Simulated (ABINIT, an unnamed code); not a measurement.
# CsH (Fm-3m): the gap against temperature, part 2 of 5

Wanted: the electron-phonon correction to the gap of CsH (Fm-3m).

ABINIT 10.8.3; DFT LDA, scalar-relativistic, plane waves, PseudoDojo norm-conserving pseudopotentials.

So far, gap on the k-mesh (eV): step 2 (a probe with smearing) 1.96; step 5 (bands at fixed density, cell volume -12.7 %, occupations fixed) 1.75. The relaxed cell has a = 6.095 Å (conventional setting).

The database entry behind the starting cell differs from later determinations by our own check (0.1 to 0.3 % short, probably kX units), so it need not match the best structure at ambient conditions.

## Step 7: Phonons on a q mesh

Linear response treats each wavevector of the 2×2×2 mesh in the unit cell; the first-order potentials are kept for the electron-phonon matrix elements.

dfpt_q.abi reads:

```
ndtset 2

# wavevectors
qpt1 0.5 0.0 0.0
qpt2 0.5 0.5 0.0

# displacements
getwfk_filepath "gso_WFK"
getwfq_filepath "gso_WFK"
kptopt 3
nqpt 1
rfphon 1
rfatpol 1 2
rfdir 1 1 1
tolvrs 1.0d-10
prtwf 0
prtpot 1

# basis, mesh and filling
ecut 31.0
ngkpt 6 6 6
nshiftk 1
shiftk 0.0 0.0 0.0
istwfk *1
occopt 1
nband 5
nstep 100
diemac 9.0
prtebands 0
prtgsr 0

# cell and atoms
acell 3*1.0 Angstrom
rprim 
    -3.047439525 0.0 3.047439525
    0.0 3.047439525 3.047439525
    -3.047439525 3.047439525 0.0
ntypat 2
znucl 55 1
natom 2
typat 1 2
xred 
    0.0 0.0 0.0
    0.5 0.5 0.5
pp_dirpath "./pseudo"
pseudos "Cs.upf, H.upf"
```

On the command line:

```
> OMP_NUM_THREADS=1 mpirun -n 2 abinit dfpt_q.abi > dfpt_q.log
```

Numbers of over 12 decimals in the logs are rounded to 6 here.

dfpt_q.abo, the main output file:

```text
[banners, grids, parts of the stress and lines that vanish by symmetry left out]
- input  file    -> dfpt_q.abi
- output file    -> dfpt_q.abo
- root for input  files -> dfpt_qi
[...]
DATASET    1 : space group Fm -3 m (#225); Bravais cF (face-center cubic)
[...]
nfft =       91125          nkpt =         216
[...]
DATASET    2 : space group Fm -3 m (#225); Bravais cF (face-center cubic)
[...]
nfft =       91125          nkpt =         216
[...]
== DATASET  1 ==================================================================
[...]
cutoff_energies: {ecut:  31.0, pawecutdg:  -1.0, }
[...]
Perturbation : displacement of atom   1   along direction   1
[...]
-ETOT  1   1.518771     -7.286E+02 3.079E+00 1.752E+03
 ETOT  2   1.115798     -4.030E-01 6.894E-03 3.855E+01
 ETOT  3   1.111042     -4.756E-03 2.577E-04 6.605E+01
 ETOT  4   1.107724     -3.318E-03 2.460E-05 1.627E-01
 ETOT  5   1.107696     -2.779E-05 2.863E-06 1.159E-01
[...]
At SCF step   12       vres2   =  3.77E-11 < tolvrs=  1.00E-10 =>converged.
[...]
Perturbation : displacement of atom   1   along direction   2
[...]
-ETOT  1  0.926241     -6.275E+02 3.083E+00 2.234E+01
[...]
At SCF step   10       vres2   =  1.87E-11 < tolvrs=  1.00E-10 =>converged.
[...]
Perturbation : displacement of atom   2   along direction   1
[...]
-ETOT  1   2.324072     -6.244E+01 5.086E-01 2.035E+04
[...]
At SCF step   12       vres2   =  4.38E-12 < tolvrs=  1.00E-10 =>converged.
[...]
Perturbation : displacement of atom   2   along direction   2
[...]
-ETOT  1   1.125193     -6.238E+01 5.014E-01 1.820E+03
[...]
At SCF step   11       vres2   =  8.81E-13 < tolvrs=  1.00E-10 =>converged.
[...]
Phonon wavevector (reduced coordinates) :  0.50000  0.00000  0.00000
 Phonon energies in Hartree :
[...]
Phonon frequencies in cm-1    :
-  4.180449E+01  4.180449E+01  6.408379E+01  5.672319E+02  5.672319E+02
-  7.396425E+02
[...]
== DATASET  2 ==================================================================
[...]
cutoff_energies: {ecut:  31.0, pawecutdg:  -1.0, }
[...]
Perturbation : displacement of atom   1   along direction   1
[...]
-ETOT  1   1.358521     -6.931E+02 3.081E+00 6.162E+02
[...]
At SCF step   10       vres2   =  8.51E-11 < tolvrs=  1.00E-10 =>converged.
[...]
Perturbation : displacement of atom   2   along direction   1
[...]
-ETOT  1   1.289385     -6.303E+01 2.658E-01 7.263E+03
[...]
ETOT 11  0.619538      6.395E-13 1.956E-13 1.504E-10
 ETOT 12  0.619538      2.984E-13 1.464E-14 4.101E-12
 At SCF step   12       vres2   =  4.10E-12 < tolvrs=  1.00E-10 =>converged.
[...]
Phonon wavevector (reduced coordinates) :  0.50000  0.50000  0.00000
 Phonon energies in Hartree :
[...]
Phonon frequencies in cm-1    :
-  2.743472E+01  2.743472E+01  5.726986E+01  4.716768E+02  4.716768E+02
-  5.189684E+02
[...]
strten1     0.0000000000E+00  0.0000000000E+00  0.0000000000E+00
           strten2     0.0000000000E+00  0.0000000000E+00  0.0000000000E+00
================================================================================
```

Read from the output:

```yaml
lowest_mode_on_the_q_mesh_acoustic_ones_at_the_zone_centre_apart: 27.43 cm⁻¹
```

Frequencies (cm⁻¹) before the sum rule at the irreducible wavevectors but Γ, which is solved apart; negative means imaginary. Frequencies by wavevector:

| q (fractions) | star | mode 1 | mode 2 | mode 3 | mode 4 | mode 5 | mode 6 |
| --- | --- | --- | --- | --- | --- | --- | --- |
| 0.5 0 0 | 4 | 41.8 | 41.8 | 64.08 | 567.2 | 567.2 | 739.6 |
| 0.5 0.5 0 | 3 | 27.43 | 27.43 | 57.27 | 471.7 | 471.7 | 519 |

## Step 8: Interpolated phonon bands

anaddb transforms the dynamical matrices to force constants, with the dipole-dipole part treated apart, and back along the path; points of the mesh come back as solved, but for the sum rule and, in polar crystals, the LO-TO term at Γ; the rest is interpolation.

anaddb.abi reads:

```
ddb_filepath "all_DDB"
output_file "anaddb.abo"
outdata_prefix "anaddb"
ifcflag 1
ngqpt 2 2 2
nqshft 1
q1shft 0.0 0.0 0.0
asr 1
chneut 1
dipdip 1
dipquad 0
quadquad 0
enunit 0
eivec 0
nph1l 62
qph1l 
    0.0 5.0d-06 5.0d-06 1.0
    0.0 0.05 0.05 1.0
    0.0 0.1 0.1 1.0
    0.0 0.15 0.15 1.0
    0.0 0.2 0.2 1.0
    0.0 0.25 0.25 1.0
    0.0 0.3 0.3 1.0
    0.0 0.35 0.35 1.0
    0.0 0.4 0.4 1.0
    0.0 0.45 0.45 1.0
    0.0 0.5 0.5 1.0
    0.0 0.5125 0.4875 1.0
    0.0 0.525 0.475 1.0
    0.0 0.5375 0.4625 1.0
    0.0 0.55 0.45 1.0
    0.0 0.5625 0.4375 1.0
    0.0 0.575 0.425 1.0
    0.0 0.5875 0.4125 1.0
    0.0 0.6 0.4 1.0
    0.0 0.6125 0.3875 1.0
    0.0 0.625 0.375 1.0
    -0.375 0.375 0.0 1.0
    -0.3375 0.3375 0.0 1.0
    -0.3 0.3 0.0 1.0
    -0.2625 0.2625 0.0 1.0
    -0.225 0.225 0.0 1.0
    -0.1875 0.1875 0.0 1.0
    -0.15 0.15 0.0 1.0
    -0.1125 0.1125 0.0 1.0
    -0.075 0.075 0.0 1.0
    -0.0375 0.0375 0.0 1.0
    0.0 5.0d-06 0.0 1.0
    0.0 0.05 0.0 1.0
    0.0 0.1 0.0 1.0
    0.0 0.15 0.0 1.0
    0.0 0.2 0.0 1.0
    0.0 0.25 0.0 1.0
    0.0 0.3 0.0 1.0
    0.0 0.35 0.0 1.0
    0.0 0.4 0.0 1.0
    0.0 0.45 0.0 1.0
    0.0 0.5 0.0 1.0
    -0.025 0.5 0.025 1.0
    -0.05 0.5 0.05 1.0
    -0.075 0.5 0.075 1.0
    -0.1 0.5 0.1 1.0
    -0.125 0.5 0.125 1.0
    -0.15 0.5 0.15 1.0
    -0.175 0.5 0.175 1.0
    -0.2 0.5 0.2 1.0
    -0.225 0.5 0.225 1.0
    -0.25 0.5 0.25 1.0
    -0.225 0.5 0.275 1.0
    -0.2 0.5 0.3 1.0
    -0.175 0.5 0.325 1.0
    -0.15 0.5 0.35 1.0
    -0.125 0.5 0.375 1.0
    -0.1 0.5 0.4 1.0
    -0.075 0.5 0.425 1.0
    -0.05 0.5 0.45 1.0
    -0.025 0.5 0.475 1.0
    0.0 0.5 0.5 1.0
```

mrgddb.in reads:

```
all_DDB
merged
3
dfpt_gammao_DS2_DDB
dfpt_qo_DS1_DDB
dfpt_qo_DS2_DDB
```

On the command line:

```
> mrgddb < mrgddb.in > mrgddb.log
> OMP_NUM_THREADS=1 anaddb anaddb.abi > anaddb.log
```

anaddb.abo, the main output file:

```text
[banners, grids, parts of the stress and lines that vanish by symmetry left out]
-outvars_anaddb: echo values of input variables ----------------------

 Flags :
[...]
Dielectric Tensor and Effective Charges
[...]
Effective charge tensors after
[...]
Phonon wavevector (reduced coordinates) :  0.00000  0.00001  0.00001
 Phonon energies in Hartree :
[...]
Phonon frequencies in cm-1    :
-  0.000000E+00  0.000000E+00  0.000000E+00  4.521935E+02  4.521935E+02
-  7.235674E+02
[...]
Phonon wavevector (reduced coordinates) :  0.00000  0.05000  0.05000
 Phonon energies in Hartree :
[...]
Phonon frequencies in cm-1    :
-  6.749600E+00  6.749600E+00  1.508649E+01  4.575299E+02  4.575299E+02
-  7.223921E+02
[...]
Phonon wavevector (reduced coordinates) :  0.00000  0.10000  0.10000
 Phonon energies in Hartree :
[...]
Phonon frequencies in cm-1    :
-  1.276845E+01  1.276845E+01  2.906196E+01  4.713538E+02  4.713538E+02
-  7.180790E+02
[...]
Phonon wavevector (reduced coordinates) :  0.00000  0.15000  0.15000
 Phonon energies in Hartree :
[...]
Phonon frequencies in cm-1    :
-  1.768627E+01  1.768627E+01  4.105275E+01  4.883317E+02  4.883317E+02
-  7.086289E+02
[...]
Phonon wavevector (reduced coordinates) :  0.00000  0.20000  0.20000
 Phonon energies in Hartree :
[...]
Phonon frequencies in cm-1    :
-  2.148517E+01  2.148517E+01  5.052360E+01  5.025475E+02  5.025475E+02
-  6.917707E+02
  Phonon wavevector (reduced coordinates) :  0.00000  0.25000  0.25000
 Phonon energies in Hartree :
[...]
Phonon frequencies in cm-1    :
-  2.428215E+01  2.428215E+01  5.722478E+01  5.096645E+02  5.096645E+02
-  6.661340E+02
  Phonon wavevector (reduced coordinates) :  0.00000  0.30000  0.30000
 Phonon energies in Hartree :
[...]
Phonon frequencies in cm-1    :
-  2.617694E+01  2.617694E+01  6.107914E+01  5.080501E+02  5.080501E+02
-  6.323320E+02
  Phonon wavevector (reduced coordinates) :  0.00000  0.35000  0.35000
 Phonon energies in Hartree :
[...]
Phonon frequencies in cm-1    :
-  2.723843E+01  2.723843E+01  6.215007E+01  4.990459E+02  4.990459E+02
-  5.937219E+02
  Phonon wavevector (reduced coordinates) :  0.00000  0.40000  0.40000
 Phonon energies in Hartree :
[...]
Phonon frequencies in cm-1    :
-  2.759224E+01  2.759224E+01  6.085702E+01  4.865560E+02  4.865560E+02
-  5.565809E+02
  Phonon wavevector (reduced coordinates) :  0.00000  0.45000  0.45000
 Phonon energies in Hartree :
[...]
Phonon frequencies in cm-1    :
-  2.752509E+01  2.752509E+01  5.849155E+01  4.758704E+02  4.758704E+02
-  5.291532E+02
  Phonon wavevector (reduced coordinates) :  0.00000  0.50000  0.50000
 Phonon energies in Hartree :
[...]
Phonon frequencies in cm-1    :
-  2.743462E+01  2.743462E+01  5.726983E+01  4.716763E+02  4.716763E+02
-  5.189679E+02
  Phonon wavevector (reduced coordinates) :  0.00000  0.51250  0.48750
 Phonon energies in Hartree :
[...]
Phonon frequencies in cm-1    :
-  2.758605E+01  2.788580E+01  5.719984E+01  4.720429E+02  4.727765E+02
-  5.192929E+02
  Phonon wavevector (reduced coordinates) :  0.00000  0.52500  0.47500
 Phonon energies in Hartree :
[...]
Phonon frequencies in cm-1    :
-  2.802901E+01  2.917158E+01  5.699073E+01  4.731317E+02  4.760419E+02
-  5.202593E+02
  Phonon wavevector (reduced coordinates) :  0.00000  0.53750  0.46250
 Phonon energies in Hartree :
[...]
Phonon frequencies in cm-1    :
-  2.873175E+01  3.111962E+01  5.664501E+01  4.749103E+02  4.813702E+02
-  5.218418E+02
[...]
-  4.180446E+01  4.180446E+01  6.408377E+01  5.672315E+02  5.672315E+02
-  7.396422E+02
  Phonon wavevector (reduced coordinates) : -0.02500  0.50000  0.02500
 Phonon energies in Hartree :
[...]
Phonon frequencies in cm-1    :
-  4.176597E+01  4.200499E+01  6.384976E+01  5.655625E+02  5.666429E+02
-  7.357943E+02
  Phonon wavevector (reduced coordinates) : -0.05000  0.50000  0.05000
 Phonon energies in Hartree :
[...]
Phonon frequencies in cm-1    :
-  4.166522E+01  4.255788E+01  6.315295E+01  5.607418E+02  5.648722E+02
-  7.245201E+02
  Phonon wavevector (reduced coordinates) : -0.07500  0.50000  0.07500
 Phonon energies in Hartree :
[...]
Phonon frequencies in cm-1    :
-  4.154435E+01  4.333221E+01  6.200924E+01  5.533254E+02  5.619311E+02
-  7.066074E+02
  Phonon wavevector (reduced coordinates) : -0.10000  0.50000  0.10000
 Phonon energies in Hartree :
[...]
Phonon frequencies in cm-1    :
-  4.146748E+01  4.415383E+01  6.044697E+01  5.442261E+02  5.579113E+02
-  6.833075E+02
  Phonon wavevector (reduced coordinates) : -0.12500  0.50000  0.12500
 Phonon energies in Hartree :
[...]
Phonon frequencies in cm-1    :
-  4.151331E+01  4.485358E+01  5.851199E+01  5.346826E+02  5.530525E+02
-  6.562539E+02
  Phonon wavevector (reduced coordinates) : -0.15000  0.50000  0.15000
 Phonon energies in Hartree :
[...]
Phonon frequencies in cm-1    :
[...]
Phonon wavevector (reduced coordinates) : -0.02500  0.50000  0.47500
 Phonon energies in Hartree :
[...]
Phonon frequencies in cm-1    :
-  2.778438E+01  2.827443E+01  5.712997E+01  4.730239E+02  4.732433E+02
-  5.196121E+02
  Phonon wavevector (reduced coordinates) :  0.00000  0.50000  0.50000
 Phonon energies in Hartree :
[...]
Phonon frequencies in cm-1    :
-  2.743462E+01  2.743462E+01  5.726983E+01  4.716763E+02  4.716763E+02
-  5.189679E+02
-
```

This step gave:

| Quantity | Value |
| --- | --- |
| lowest frequency on the path | 0 cm⁻¹ |

Anaddb, dipole-dipole term. Phonon branches along the path, in cm⁻¹:

| point | branch 1 | branch 2 | branch 3 | branch 4 | branch 5 | branch 6 |
| --- | --- | --- | --- | --- | --- | --- |
| Γ | 0 | 0 | 0 | 452 | 452 | 724 |
| X | 27 | 27 | 57 | 472 | 472 | 519 |
| U | 37 | 49 | 51 | 500 | 545 | 559 |
| jump to K | 37 | 49 | 51 | 500 | 545 | 559 |
| Γ | 0 | 0 | 0 | 452 | 452 | 724 |
| L | 42 | 42 | 64 | 567 | 567 | 740 |
| W | 45 | 45 | 48 | 532 | 534 | 534 |
| X | 27 | 27 | 57 | 472 | 472 | 519 |

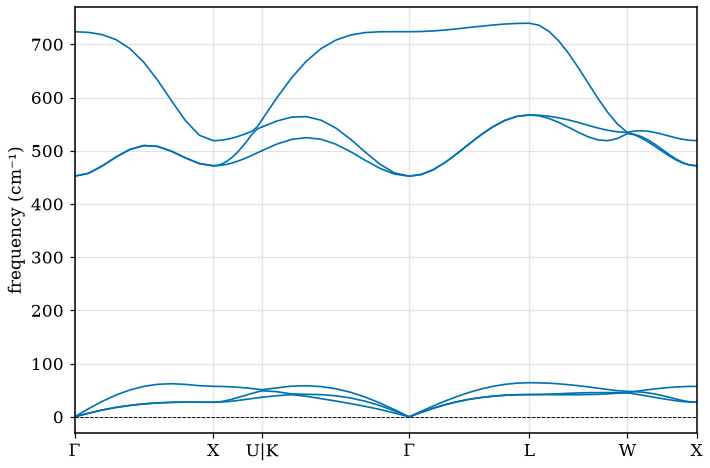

Phonon branches along the path.

All branches are real along the path.

## Step 9: Sums over the zone

Sums over the zone need many more wavevectors than were solved, so the interpolation is sampled on a dense mesh.

anaddb.abi reads:

```
ddb_filepath "all_DDB"
output_file "anaddb.abo"
outdata_prefix "anaddb"
ifcflag 1
ngqpt 2 2 2
nqshft 1
q1shft 0.0 0.0 0.0
asr 1
chneut 1
dipdip 1
dipquad 0
quadquad 0
prtdos 2
ng2qpt 13 13 13
dosdeltae 4.5563e-06
ntemper 11
temperinc 100.0
tempermin 0.0
```

On the command line:

```
> OMP_NUM_THREADS=1 anaddb anaddb.abi > anaddb.log
```

anaddb.abo, the main output file:

```text
-outvars_anaddb: echo values of input variables ----------------------

 Flags :
     ifcflag         1
 Miscellaneous information :
         asr         1
 Interatomic Force Constants Inputs :
      dipdip         1
     dipquad         0
    quadquad         0
      ifcana         0
      ifcout         0
 Description of grid 1 :
        brav         1
       ngqpt         2         2         2
      nqshft         1
      q1shft
                     0.00000000E+00  0.00000000E+00  0.00000000E+00
 Phonon DOS information :
   dosdeltae  4.55630000E-06
    dossmear  4.55633525E-06
 Description of grid 2 (Fourier interp. or BZ sampling):
      ng2qpt        13        13        13
      ngrids         4
      q2shft         0.00000000E+00  0.00000000E+00  0.00000000E+00

================================================================================

 read the DDB information and perform some checks

  ==== Info on the Cryst% object ====
 Real(R)+Recip(G) space primitive vectors, cartesian coordinates (Bohr,Bohr^-1):
 R(1)= -5.7588261  0.0000000  5.7588261  G(1)= -0.0868233 -0.0868233  0.0868233
 R(2)=  0.0000000  5.7588261  5.7588261  G(2)=  0.0868233  0.0868233  0.0868233
 R(3)= -5.7588261  5.7588261  0.0000000  G(3)= -0.0868233  0.0868233 -0.0868233
 Unit cell volume ucvol=  3.8197231E+02 bohr^3
 Angles (23,13,12)=  6.00000000E+01  6.00000000E+01  6.00000000E+01 degrees
 Time-reversal symmetry is present
 Reduced atomic positions [iatom, xred, symbol]:
    1)    0.0000000  0.0000000  0.0000000  Cs
    2)    0.5000000  0.5000000  0.5000000   H

 DDB file with 3 blocks has been read.

================================================================================

 Dielectric Tensor and Effective Charges

 anaddb : Zero the imaginary part of the Dynamical Matrix at Gamma,
   and impose the ASR on the effective charges

 The violation of the charge neutrality conditions
 by the effective charges is as follows :
    atom        electric field
 displacement     direction
       1               1       -0.004325        0.000000
       1               2        0.000000        0.000000
       1               3       -0.000000        0.000000
       2               1        0.000000        0.000000
       2               2       -0.004325        0.000000
       2               3       -0.000000        0.000000
       3               1       -0.000000        0.000000
       3               2        0.000000        0.000000
       3               3       -0.004325        0.000000

 Effective charge tensors after
 imposition of the charge neutrality (if requested by user),
 and eventual restriction to some part :
   atom    displacement
         1         1    1.156704E+00    2.090087E-18   -1.986397E-18
         1         2    2.090087E-18    1.156704E+00   -2.193777E-18
         1         3   -2.090087E-18    2.090087E-18    1.156704E+00
         2         1   -1.156704E+00   -2.090087E-18    1.986397E-18
         2         2   -2.090087E-18   -1.156704E+00    2.193777E-18
         2         3    2.090087E-18   -2.090087E-18   -1.156704E+00
 Now, the imaginary part of the dynamical matrix is zeroed

================================================================================

 Calculation of the interatomic forces

       Homogeneous q point set in the B.Z.
 Grid q points  :        8
  1)   0.00000000E+00  0.00000000E+00  0.00000000E+00
  2)   5.00000000E-01  0.00000000E+00  0.00000000E+00
  3)   0.00000000E+00  5.00000000E-01  0.00000000E+00
  4)   5.00000000E-01  5.00000000E-01  0.00000000E+00
  5)   0.00000000E+00  0.00000000E+00  5.00000000E-01
  6)   5.00000000E-01  0.00000000E+00  5.00000000E-01
  7)   0.00000000E+00  5.00000000E-01  5.00000000E-01
  8)   5.00000000E-01  5.00000000E-01  5.00000000E-01

 The interatomic forces have been obtained

================================================================================

 Calculation of phonon density of states

 Average speed of sound partial sums:     0.7484745831E-03 (at units)
-                                   =           1.6374 [km/s]

 Debye frequency from partial sums:     0.4020839636E-03 (Ha)
-                                 =     0.2645585390E+01 (THz)
-Debye temperature from partial sums:     0.1269680736E+03 (K)

 Average speed of sound:     0.9104379134E-03 (at units)
-                      =           1.9918 [km/s]

 Debye frequency from DOS:     0.4890914041E-03 (Ha)
-                        =     0.3218066847E+01 (THz)
-Debye temperature from DOS:     0.1544428503E+03 (K)

-
```

This step gave:

```
share of modes beyond 3i cm⁻¹ on the dense interpolated mesh : 0
zero-point energy per atom                                   : 56.8 meV
heat capacity at 300 K                                       : 19.41 J/(mol atoms K)
vibrational entropy at 300 K                                 : 35.82 J/(mol atoms K)
```

The phonon density of states has structure finer than the step of the table below, so its rows give means over 50 cm⁻¹, whole bins alone (the curve runs from -30 to 770 cm⁻¹). Peaks (cm⁻¹: height): 40.0: 0.149, 60.0: 0.0860, 520.0: 0.0406.

Tetrahedra. Table of phonon density of states by wavenumber; means over each step:

| wavenumber (cm⁻¹) | phonon density of states (1/cm⁻¹/cell) |
| --- | --- |
| 0 | 0.00240 |
| 50 | 0.0574 |
| 100 | 0 |
| 150 | 0 |
| 200 | 0 |
| 250 | 0 |
| 300 | 0 |
| 350 | 0 |
| 400 | 0 |
| 450 | 4.6e-4 |
| 500 | 0.0195 |
| 550 | 0.0229 |
| 600 | 0.00405 |
| 650 | 0.00497 |
| 700 | 0.00732 |

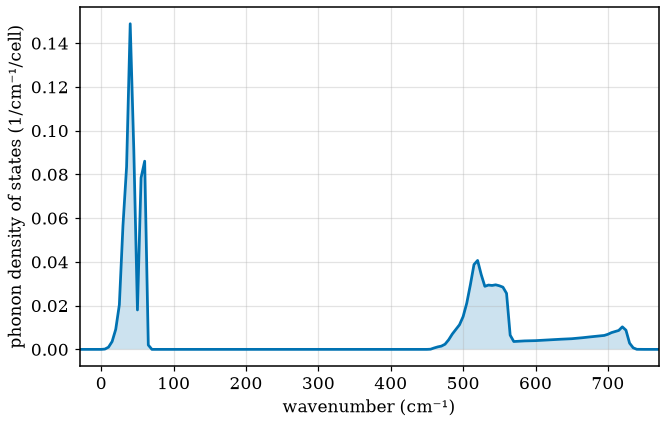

Phonon density of states against wavenumber.

Harmonic thermodynamic functions per atom, summed over the density of states scaled to three modes an atom; melting is ignored. Thermodynamic functions:

| T (K) | F_vib (meV/atom) | S (J/mol-atom/K) | C_V (J/mol-atom/K) |
| --- | --- | --- | --- |
| 0 | 56.8 | 0 | 0 |
| 50 | 54.42 | 10.95 | 10.9 |
| 100 | 46.45 | 19.02 | 12.33 |
| 200 | 21.42 | 28.62 | 16.08 |
| 300 | -12.11 | 35.82 | 19.41 |
| 400 | -52.38 | 41.7 | 21.35 |
| 500 | -98.21 | 46.6 | 22.48 |
| 600 | -148.7 | 50.76 | 23.16 |
| 700 | -203.2 | 54.37 | 23.6 |
| 800 | -261.3 | 57.54 | 23.9 |
| 900 | -322.4 | 60.36 | 24.11 |
| 1000 | -386.3 | 62.91 | 24.26 |

At 300 K the heat capacity has reached 78 % of the Dulong-Petit value.

(Continued in part 3 of 5.)

[Host names and launcher messages were left out of these logs when they were recorded.]

[Logs are printed without paths, hosts, clocks, repeated set-up lines and the standing remarks that a program may print on its own settings, such as how far it seeks lower states.]

[Hosts, paths, dates, database ids (printed as entryN), source tags and the programs' standing remarks are cut or masked in the printed files.]
